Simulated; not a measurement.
**The interstitial F_i (void) in In2O3 (R-3c) at charge 0**

Wanted: the geometry of F_i (void) at charge 0 in In2O3 (R-3c), and the states that it brings. We take a cell of 80 host atoms with 1 F put in.

Main program and level: unnamed code; plane-wave PAW DFT, r2SCAN; relaxation and single points of a defect supercell.

### 1. The starting structure

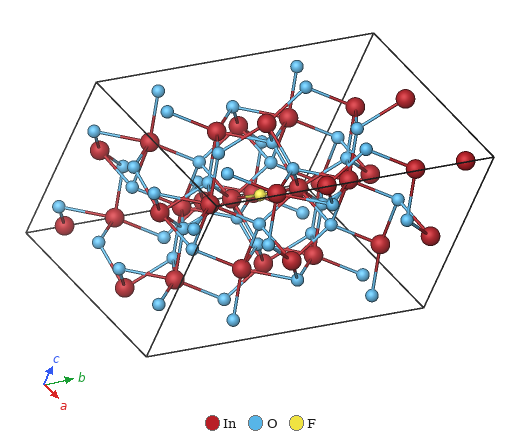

The starting structure, seen slightly off an axis (indium red, oxygen blue, fluorine yellow). Bonds to atoms that aren't drawn are left out.

The cell holds 81 atoms: 32 In, 48 O and 1 F. Its edges and angles: a = 11.607 Å, b = 11.607 Å, c = 11.607 Å, α = 56.7°, β = 56.7°, γ = 56.7°. It derives from In2O3 (space group R-3c). Nearest the centre at fractional (0.267, 0.221, 0.262): F81 at 0.00 Å, O8 at 2.10 Å, O7 at 2.10 Å, In1 at 2.10 Å, In3 at 2.10 Å, O6 at 2.31 Å, O10 at 2.31 Å, O9 at 2.50 Å.

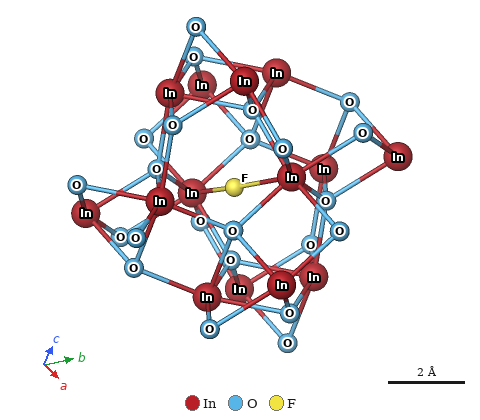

The atoms within 5 Å of the centre.

Screening for the image-charge correction: ε∞ = (5.22, 5.22, 4.98), ε0 = (12.14, 12.14, 15.15), computed on the host (DFPT, PBEsol, on the r2SCAN cell), and a cell off the functional's own equilibrium shifts the ionic part.

The cell's shortest repeat is 11.0 Å.

The total moment is held at 1 μB.

### 2. Relaxing the atoms, r2SCAN

Each atom starts 0.05 Å or so off its site in a random direction. Forces are taken at one point at (¼, ¼, ¼). The electron count is odd, so at least one spin is unpaired; this run locks the moment at 1 μB.

q0_M1.relax/input.yaml reads:

```yaml
crystal:
  lattice:
    - [5.50869548, 3.18044685, 9.70899349]
    - [-5.50869548, 3.18044685, 9.70899349]
    - [0.0, -6.36089361, 9.70899352]
  atoms:
    - { symbol: In, position: [0.32146711, 0.32146711, 0.32146711] }
    - { symbol: In, position: [0.42853289, 0.42853289, 0.42853289] }
    - { symbol: In, position: [0.17853289, 0.17853289, 0.17853289] }
    - { symbol: In, position: [0.07146711, 0.07146711, 0.07146711] }
    - { symbol: O, position: [0.02329444, 0.375, 0.22670556] }
    - { symbol: O, position: [0.375, 0.22670556, 0.02329444] }
    - { symbol: O, position: [0.22670556, 0.02329444, 0.375] }
    - { symbol: O, position: [0.47670556, 0.125, 0.27329444] }
    - { symbol: O, position: [0.27329444, 0.47670556, 0.125] }
    - { symbol: O, position: [0.125, 0.27329444, 0.47670556] }
    - { symbol: In, position: [0.32146711, 0.32146711, 0.82146711] }
    - { symbol: In, position: [0.42853289, 0.42853289, 0.92853289] }
    - { symbol: In, position: [0.17853289, 0.17853289, 0.67853289] }
    - { symbol: In, position: [0.07146711, 0.07146711, 0.57146711] }
    - { symbol: O, position: [0.02329444, 0.375, 0.72670556] }
    - { symbol: O, position: [0.375, 0.22670556, 0.52329444] }
    - { symbol: O, position: [0.22670556, 0.02329444, 0.875] }
    - { symbol: O, position: [0.47670556, 0.125, 0.77329444] }
    - { symbol: O, position: [0.27329444, 0.47670556, 0.625] }
    - { symbol: O, position: [0.125, 0.27329444, 0.97670556] }
    - { symbol: In, position: [0.32146711, 0.82146711, 0.32146711] }
    - { symbol: In, position: [0.42853289, 0.92853289, 0.42853289] }
    - { symbol: In, position: [0.17853289, 0.67853289, 0.17853289] }
    - { symbol: In, position: [0.07146711, 0.57146711, 0.07146711] }
    - { symbol: O, position: [0.02329444, 0.875, 0.22670556] }
    - { symbol: O, position: [0.375, 0.72670556, 0.02329444] }
    - { symbol: O, position: [0.22670556, 0.52329444, 0.375] }
    - { symbol: O, position: [0.47670556, 0.625, 0.27329444] }
    - { symbol: O, position: [0.27329444, 0.97670556, 0.125] }
    - { symbol: O, position: [0.125, 0.77329444, 0.47670556] }
    - { symbol: In, position: [0.32146711, 0.82146711, 0.82146711] }
    - { symbol: In, position: [0.42853289, 0.92853289, 0.92853289] }
    - { symbol: In, position: [0.17853289, 0.67853289, 0.67853289] }
    - { symbol: In, position: [0.07146711, 0.57146711, 0.57146711] }
    - { symbol: O, position: [0.02329444, 0.875, 0.72670556] }
    - { symbol: O, position: [0.375, 0.72670556, 0.52329444] }
    - { symbol: O, position: [0.22670556, 0.52329444, 0.875] }
    - { symbol: O, position: [0.47670556, 0.625, 0.77329444] }
    - { symbol: O, position: [0.27329444, 0.97670556, 0.625] }
    - { symbol: O, position: [0.125, 0.77329444, 0.97670556] }
    - { symbol: In, position: [0.82146711, 0.32146711, 0.32146711] }
    - { symbol: In, position: [0.92853289, 0.42853289, 0.42853289] }
    - { symbol: In, position: [0.67853289, 0.17853289, 0.17853289] }
    - { symbol: In, position: [0.57146711, 0.07146711, 0.07146711] }
    - { symbol: O, position: [0.52329444, 0.375, 0.22670556] }
    - { symbol: O, position: [0.875, 0.22670556, 0.02329444] }
    - { symbol: O, position: [0.72670556, 0.02329444, 0.375] }
    - { symbol: O, position: [0.97670556, 0.125, 0.27329444] }
    - { symbol: O, position: [0.77329444, 0.47670556, 0.125] }
    - { symbol: O, position: [0.625, 0.27329444, 0.47670556] }
    - { symbol: In, position: [0.82146711, 0.32146711, 0.82146711] }
    - { symbol: In, position: [0.92853289, 0.42853289, 0.92853289] }
    - { symbol: In, position: [0.67853289, 0.17853289, 0.67853289] }
    - { symbol: In, position: [0.57146711, 0.07146711, 0.57146711] }
    - { symbol: O, position: [0.52329444, 0.375, 0.72670556] }
    - { symbol: O, position: [0.875, 0.22670556, 0.52329444] }
    - { symbol: O, position: [0.72670556, 0.02329444, 0.875] }
    - { symbol: O, position: [0.97670556, 0.125, 0.77329444] }
    - { symbol: O, position: [0.77329444, 0.47670556, 0.625] }
    - { symbol: O, position: [0.625, 0.27329444, 0.97670556] }
    - { symbol: In, position: [0.82146711, 0.82146711, 0.32146711] }
    - { symbol: In, position: [0.92853289, 0.92853289, 0.42853289] }
    - { symbol: In, position: [0.67853289, 0.67853289, 0.17853289] }
    - { symbol: In, position: [0.57146711, 0.57146711, 0.07146711] }
    - { symbol: O, position: [0.52329444, 0.875, 0.22670556] }
    - { symbol: O, position: [0.875, 0.72670556, 0.02329444] }
    - { symbol: O, position: [0.72670556, 0.52329444, 0.375] }
    - { symbol: O, position: [0.97670556, 0.625, 0.27329444] }
    - { symbol: O, position: [0.77329444, 0.97670556, 0.125] }
    - { symbol: O, position: [0.625, 0.77329444, 0.47670556] }
    - { symbol: In, position: [0.82146711, 0.82146711, 0.82146711] }
    - { symbol: In, position: [0.92853289, 0.92853289, 0.92853289] }
    - { symbol: In, position: [0.67853289, 0.67853289, 0.67853289] }
    - { symbol: In, position: [0.57146711, 0.57146711, 0.57146711] }
    - { symbol: O, position: [0.52329444, 0.875, 0.72670556] }
    - { symbol: O, position: [0.875, 0.72670556, 0.52329444] }
    - { symbol: O, position: [0.72670556, 0.52329444, 0.875] }
    - { symbol: O, position: [0.97670556, 0.625, 0.77329444] }
    - { symbol: O, position: [0.77329444, 0.97670556, 0.625] }
    - { symbol: O, position: [0.625, 0.77329444, 0.97670556] }
    - { symbol: F, position: [0.266581, 0.22134, 0.262079] }
  host:
    repeats: [2, 2, 2]
    atoms:
      - { symbol: In, position: [0.64293421, 0.64293421, 0.64293421] }
      - { symbol: In, position: [0.85706579, 0.85706579, 0.85706579] }
      # ... 8 more atoms of the perfect host
basis:
  ecutwfc: 500
  xc_grid: 2
hamiltonian:
  xc: r2scan
  pseudopotentials: { kind: paw, paw: { folder: soft_1 } }
kpoints:
  mp_grid: { grid: [1, 1, 1], shift: [0.25, 0.25, 0.25] }
magnetization:
  spin_polarized: true
  initial_magnetization: 1
  spin_locking: { lock_magnetization: hard }
scf:
  occupations: { method: fixed }
  max_iter: 80
output:
  forces: true
  charged_corrections:
    epsilon: [5.22, 5.22, 4.98]
    static_epsilon: [12.14, 12.14, 15.15]
    defect_position: [0.266581, 0.22134, 0.262079]
relax:
  f_tol: 0.02
  max_steps: 80
  random_displacement: { amplitude: 0.05, seed: 9488 }
checkpoint:
  write: "../q0_M1.relax.run"
  compress: false
  write_wavefunctions: true
  write_every: 100000
```

Launch:

```sh
dft run input.yaml --threads 4 --pin off --max-ram 15073MiB --backend cpu --events-out ev --progress --plain --runs-dir out
```

Numbers of over 12 decimals in the logs are rounded to 6 here.

Output:

```text
[... repeated set-up lines and file paths are left out, and long positions are rounded to six places ...]
Warning: This run holds its total moment fixed (magnetization.spin_locking.lock_magnetization: hard) and mixes its density by anderson or broyden (scf.mixing.algorithm, typed or taken by auto). [...]
Engine: dft, aarch64-unknown-linux-gnu
Pseudopotentials: kind: paw
Pseudopotential: In, paw, valence charge 13, recommended cutoff 500 eV (meta_gga), soft_1/In.paw
Pseudopotential: O, paw, valence charge 6, recommended cutoff 500 eV (meta_gga), soft_1/O.paw
Pseudopotential: F, paw, valence charge 7, recommended cutoff 500 eV (meta_gga), soft_1/F.paw
Functional definition: r2SCAN
  parameter k0 = 0.174
  parameter k1 = 0.065
  parameter a1 = 4.9479
  exchange = r2scan_x(k0 = k0, k1 = k1, a1 = a1)
  correlation = r2scan_c
Crystal: 81 atoms, lattice volume = 1020.616 Å³
Basis set: ecut = 500 eV, 25859 PW (Γ), exchange–correlation on 180×180×180 points (8 copies of the dense FFT grid, shifted against one another)
Bands: 437, of which v1, the nominal top of the filled ones, is band 356 counted from 1 (355 counted from 0)
Symmetry: 1 space group operations
k-points: 1
Non-local potential: In, projectors of the file, l = 0: 2, l = 1: 2, l = 2: 2, l = 3: 1
Non-local potential: O, projectors of the file, l = 0: 2, l = 1: 2, l = 2: 1
Non-local potential: F, projectors of the file, l = 0: 2, l = 1: 2, l = 2: 1
PAW form: soft (Blöchl's): semilocal exchange-correlation on the pseudo side does not see the compensation charge
PAW frozen core: In, regenerated for the run's functional (the file was generated under x = pbe(κ = 0.804, μ = 0.219515), c = pbe(β = 0.066725))
PAW frozen core: O, regenerated for the run's functional (the file was generated under x = pbe(κ = 0.804, μ = 0.219515), c = pbe(β = 0.066725))
PAW frozen core: F, regenerated for the run's functional (the file was generated under x = pbe(κ = 0.804, μ = 0.219515), c = pbe(β = 0.066725))
PAW one-centre angular grid: In, 590 points (default); XC on 160 Gauss nodes
PAW one-centre angular grid: O, 302 points (default); XC on 160 Gauss nodes
PAW one-centre angular grid: F, 302 points (default); XC on 160 Gauss nodes
Initial density: superposition of atomic densities (chi_scale 0.1, normalization cell, long waves kept (reshape's long-wave potential 0.58 eV rms))
Starting moments: Σ|m| = 1 μB on 81 of 81 sites
Initial wavefunctions: pseudopotential atomic-orbital guess
Functional: x = r2scan, c = r2scan; τ floored in thin density (d = 2e-4 eV/Å³)
SCF iter   1: F=—  HF=-207724.489017 eV  |F-HF|=—  |Δ(HF+E_count)|=         —  Δρ=7.49e-2 (↑6.94e-2 ↓7.49e-2)  dr2=3.28e2  dr2_τ=2.46e0  dr2_m=1.64e-1  M=1.000 μB ∫|m|=1.030 μB  β_m=1.20  ethr=3.10e-3  ⟨swp⟩=5.0  Hψ=2548  notcnv=0  defer=154
preconditioner: auto → Resta (q_TF=auto, 2.569 Å⁻¹)  ε∞=4.0  [insulator: Δε(μ)=0.083 eV  Ē_g=17.859 eV  n_scr=294 (ndim 8)  ℏωp=31.0 eV  f_vac=0.000  ε∞_Penn≈4.0]
spin=Collinear: Resta preconditioning applied to the charge; magnetization (m = ρ↑ − ρ↓) channel mixes plain (no charge-response kernel on spin).
SCF iter   2: F=—  HF=-207703.788640 eV  |F-HF|=—  |Δ(HF+E_count)|=    2.07e1  Δρ=4.02e-2 (↑3.59e-2 ↓4.02e-2)  dr2=3.83e1  dr2_τ=1.35e0  dr2_m=3.00e-1  M=1.000 μB ∫|m|=1.101 μB  β_m=1.20  ethr=3.10e-3  ⟨swp⟩=4.0  Hψ=2680  notcnv=0  defer=158  κ⁻¹=1.0e0(r=1)
SCF iter   3: F=—  HF=-207699.693203 eV  |F-HF|=—  |Δ(HF+E_count)|=    4.10e0  Δρ=2.70e-2 (↑2.53e-2 ↓2.70e-2)  dr2=1.85e1  dr2_τ=1.90e-1  dr2_m=4.75e-1  M=1.000 μB ∫|m|=1.214 μB  β_m=1.20  ethr=3.10e-3  ⟨swp⟩=2.5  Hψ=1666  notcnv=0  defer=159  κ⁻¹=1.7e-2(r=2)
SCF iter   4: F=—  HF=-207697.771583 eV  |F-HF|=—  |Δ(HF+E_count)|=    1.92e0  Δρ=1.59e-2 (↑1.59e-2 ↓1.54e-2)  dr2=7.08e0  dr2_τ=6.62e-2  dr2_m=2.88e-2  M=1.000 μB ∫|m|=1.209 μB  β_m=1.20  ethr=2.61e-3  ⟨swp⟩=2.5  Hψ=1666  notcnv=0  defer=159  κ⁻¹=7.1e-3(r=3)
SCF iter   5: F=—  HF=-207697.457748 eV  |F-HF|=—  |Δ(HF+E_count)|=   3.14e-1  Δρ=1.56e-2 (↑8.78e-3 ↓1.56e-2)  dr2=3.77e0  dr2_τ=9.78e-2  dr2_m=3.20e-1  M=1.000 μB ∫|m|=1.284 μB  β_m=1.20  ethr=9.96e-4  ⟨swp⟩=3.5  Hψ=1670  notcnv=0  defer=159  κ⁻¹=9.6e-4(r=4)
SCF iter   6: F=—  HF=-207697.235242 eV  |F-HF|=—  |Δ(HF+E_count)|=   2.23e-1  Δρ=8.01e-3 (↑6.74e-3 ↓8.01e-3)  dr2=1.46e0  dr2_τ=2.68e-2  dr2_m=6.32e-2  M=1.000 μB ∫|m|=1.226 μB  β_m=1.20  ethr=5.30e-4  ⟨swp⟩=2.5  Hψ=1666  notcnv=0  defer=159  κ⁻¹=6.4e-4(r=5)
SCF iter   7: F=—  HF=-207697.211716 eV  |F-HF|=—  |Δ(HF+E_count)|=   2.35e-2  Δρ=2.75e-3 (↑2.75e-3 ↓2.26e-3)  dr2=1.21e-1  dr2_τ=4.15e-3  dr2_m=1.33e-2  M=1.000 μB ∫|m|=1.182 μB  β_m=1.20  ethr=2.05e-4  ⟨swp⟩=2.5  Hψ=1438  notcnv=0  defer=159  κ⁻¹=1.5e-4(r=6)
SCF iter   8: F=—  HF=-207697.258506 eV  |F-HF|=—  |Δ(HF+E_count)|=   4.68e-2  Δρ=1.43e-3 (↑1.22e-3 ↓1.43e-3)  dr2=4.45e-2  dr2_τ=7.90e-4  dr2_m=1.26e-3  M=1.000 μB ∫|m|=1.170 μB  β_m=1.20  ethr=1.70e-5  ⟨swp⟩=2.5  Hψ=1666  notcnv=0  defer=159  κ⁻¹=4.5e-5(r=7)
SCF iter   9: F=—  HF=-207697.270983 eV  |F-HF|=—  |Δ(HF+E_count)|=   1.25e-2  Δρ=8.01e-4 (↑8.01e-4 ↓7.16e-4)  dr2=1.58e-2  dr2_τ=2.16e-4  dr2_m=4.36e-4  M=1.000 μB ∫|m|=1.175 μB  β_m=1.20  ethr=6.26e-6  ⟨swp⟩=2.0  Hψ=1437  notcnv=0  defer=159  κ⁻¹=1.1e-5(r=8)
[...]
relax step   9: F+E_penalty+E_count = -207699.64613681 eV  Δ(F+E_penalty+E_count) = -2.694e-2 eV  max|allowed force component| = 2.371e-1 eV/Å  Δτ_max = 0.0748 Å  (6 SCF iters, dr2 threshold 9.91e-5 eV, accepted)
relax step  10: F+E_penalty+E_count = -207699.61419869 eV  Δ(F+E_penalty+E_count) = +3.194e-2 eV  max|allowed force component| = 5.166e-1 eV/Å  Δτ_max = 0.2000 Å  (8 SCF iters, dr2 threshold 3.19e-5 eV, rejected (line search))
relax step  11: F+E_penalty+E_count = -207699.67716979 eV  Δ(F+E_penalty+E_count) = -3.103e-2 eV  max|allowed force component| = 8.549e-2 eV/Å  Δτ_max = 0.0740 Å  (11 SCF iters, accepted)
relax step  12: F+E_penalty+E_count = -207699.68021208 eV  Δ(F+E_penalty+E_count) = -3.042e-3 eV  max|allowed force component| = 7.568e-2 eV/Å  Δτ_max = 0.0427 Å  (9 SCF iters, dr2 threshold 9.50e-7 eV, accepted)
relax step  13: F+E_penalty+E_count = -207699.68053875 eV  Δ(F+E_penalty+E_count) = -3.267e-4 eV  max|allowed force component| = 7.606e-2 eV/Å  Δτ_max = 0.0189 Å  (8 SCF iters, dr2 threshold 7.44e-7 eV, accepted)
relax step  14: F+E_penalty+E_count = -207699.68205962 eV  Δ(F+E_penalty+E_count) = -1.521e-3 eV  max|allowed force component| = 2.025e-2 eV/Å  Δτ_max = 0.0125 Å  (7 SCF iters, dr2 threshold 4.53e-6 eV, accepted)
[...]
relax step  15: F+E_penalty+E_count = -207699.68217307 eV  Δ(F+E_penalty+E_count) = -1.135e-4 eV  max|allowed force component| = 6.793e-3 eV/Å  Δτ_max = 0.0023 Å  (7 SCF iters, accepted)
NSCF: frozen V_eff on 1 k-points
the band table was solved once a step of the walk had ended and its energy, with any forces and stress, was formed, with the checks that follow a solve (3371 applications of the Hamiltonian). They found nothing against the state; [...]
iter 1 solved again at ethr=2.97e-12 eV; its pass at ethr=3.10e-3 eV (dr2=2.11e-8 eV) is discarded
SCF iter   1: F=—  HF=-207699.682173 eV  |F-HF|=—  |Δ(HF+E_count)|=         —  Δρ=8.95e-7 (↑8.67e-7 ↓8.95e-7)  dr2=2.10e-8  dr2_τ=6.70e-10  dr2_m=1.31e-9  M=1.000 μB ∫|m|=1.178 μB  β_m=1.20  ethr=2.97e-12  ⟨swp⟩=2.0  Hψ=2947  notcnv=0
SCF iter   2: F=-207699.682173 eV  HF=-207699.682173 eV  |F-HF|=8.99e-9  |Δ(HF+E_count)|=   1.07e-8  Δρ=6.48e-7 (↑5.93e-7 ↓6.48e-7)  dr2=1.28e-8  dr2_τ=1.86e-10  dr2_m=5.63e-11  M=1.000 μB ∫|m|=1.178 μB  ethr=2.96e-12  ⟨swp⟩=2.5  Hψ=1594  notcnv=0
SCF 16 converged in 2 iterations: F = -207699.682173 eV  dr2 = 1.28e-8
NSCF: frozen V_eff on 1 k-points
the band table was solved once a step of the walk had ended and its energy, with any forces and stress, was formed, with the checks that follow a solve (2404 applications of the Hamiltonian). They found nothing against the state; [...]
SCF converged after 2 iterations
Stability not checked: this state was not tested for a lower state beside it, because the mixer in use, unlike msr1, does not test its closes by its own steps (another_mixer; see scf.mixing.algorithm and scf.lower_state_search)
Magnetization: 1.0000 μB (356.0000 up, 355.0000 down)
Absolute magnetization: 1.1820 μB (∫|ρ↑−ρ↓|, with the PAW one-centre terms)
Spin contamination: 0.0075 ħ² per cell (⟨S²⟩ above its minimum at these occupations)
Per-site moments (μB) at R_I (Å): [(-0.000486279, 0.881942), (6.965670030976758e-6, 0.875381), (8.386555781043455e-5, 0.878708), [... 78 left out ...]
Free energy (F): -207699.682173 eV
Harris-Foulkes:  -207699.682173 eV  (|F-HF|=8.99e-9)
Internal energy: -207699.682173 eV  (E = F + TS)
E sigma→0 (E₀):  -207699.682173 eV
Fermi energy:    8.611549 (↑ 8.600319, ↓ 8.611549) eV
--- Per-component energies (eV) ---
  E_band       = -174.306899
  E_kinetic    = 15409.205925
  E_local      = -45282.698071  (includes V_loc(G=0)·N_el)
  E_nonlocal   = 13150.822962
  E_hartree    = 17826.106092
  E_xc         = -7638.715455
  E_vxc        = -7957.946561  (∫ρ·V_xc dr)
  E_paw        = -143828.119869  (= ΣΔE_a)
  E_vpaw       = -11659.132579  (= ΣTr[D̂ρ^β])
  E_aug_tail   = 0.009860  (compensation charges beyond the density's cutoff)
  E_vtau       = 513.219201  (kinetic-family band-sum trace: ∫τ·v_τ [+ j·A + Jᵃ·Aᵃ] dr)
  E_ewald      = -57365.626640
  E_core_change = 29.333021  (= ΣΔE_core)
  E_smearing   = -0.000000  (= −TS)
  E_closure    = -0.000000  (closes the sum)
  Σ components = -207699.682173   (vs F -207699.682173, Δ=0.00e0)
--- Forces (eV/Å), atoms counted from 1 ---
  atom   1  In     0.00065756    -0.00260629    -0.00292494
  atom   2  In     0.00116068     0.00102480     0.00315388
  atom   3  In     0.00101551    -0.00053277     0.00209636
  [... 1 atom left out ...]
  atom   5  O      0.00019469    -0.00038614    -0.00085377
  atom   6  O     -0.00213894     0.00071367    -0.00177824
  atom   7  O      0.00005150    -0.00050652     0.00044165
  atom   8  O     -0.00029268     0.00137692    -0.00674565
  atom   9  O     -0.00032771     0.00031913     0.00121295
  atom  10  O     -0.00063333    -0.00036151     0.00057029
  [... 11 atoms left out ...]
  atom  22  In    -0.00027253     0.00130253     0.00046793
  [... 58 atoms left out ...]
  atom  81  F      0.00328833     0.00162347     0.00247856
  max |Σ_I F_I| component: 1.41e-3 eV/Å
--- Band table (eV) ---
  k-point 0 ↑: bands = ["-15.0551", "-10.1814", "-9.8356", "-9.5934", [... 429 left out ...] "19.8868", "19.9940", "20.0436", "20.1099"]
  k-point 0 ↓: bands = ["-14.7579", "-9.8863", "-9.6169", "-9.5247", [... 429 left out ...] "19.8972", "20.0024", "20.0509", "20.1233"]
--- Relaxed structure (15 steps of the walk, 14 accepted, 0 SCFs on fresh bases) ---
  F+E_penalty+E_count = -207699.68217307 eV   max|allowed force component| = 6.793e-3 eV/Å
  atoms:
    - { symbol: In, position: [0.318449, 0.327529, 0.326024] }
    - { symbol: In, position: [0.428036, 0.432301, 0.428522] }
    - { symbol: In, position: [0.185066, 0.177568, 0.177925] }
    [... 1 atom left out ...]
    - { symbol: O, position: [0.026186, 0.373738, 0.225480] }
    - { symbol: O, position: [0.379704, 0.223856, 0.002404] }
    - { symbol: O, position: [0.216928, 0.013317, 0.383144] }
    - { symbol: O, position: [0.509281, 0.090852, 0.343583] }
    - { symbol: O, position: [0.272009, 0.481828, 0.123930] }
    - { symbol: O, position: [0.122981, 0.275189, 0.479001] }
    [... 11 atoms left out ...]
    - { symbol: In, position: [0.423012, 0.923039, 0.433270] }
    [... 58 atoms left out ...]
    - { symbol: F, position: [0.364907, 0.181244, 0.234022] }
```

Elapsed: 23 min, on 4 threads of Arm Neoverse V2, shared host; peak memory 6.7 GiB.

(Part 1 of 2 ends here.)

[Logs are printed without paths, hosts, clocks, repeated set-up lines and the standing remarks that a program may print on its own settings, such as how far it seeks lower states.]

[Hosts, paths, dates, database ids (printed as entryN), source tags and the programs' standing remarks are cut or masked in the printed files.]

[A defect's name tells the site on which it was built; relaxed atoms can leave that site.]

[For some hosts the program warned that the k-mesh of the response run may be too coarse for force constants and the static dielectric constant; such warnings are not shown here.]
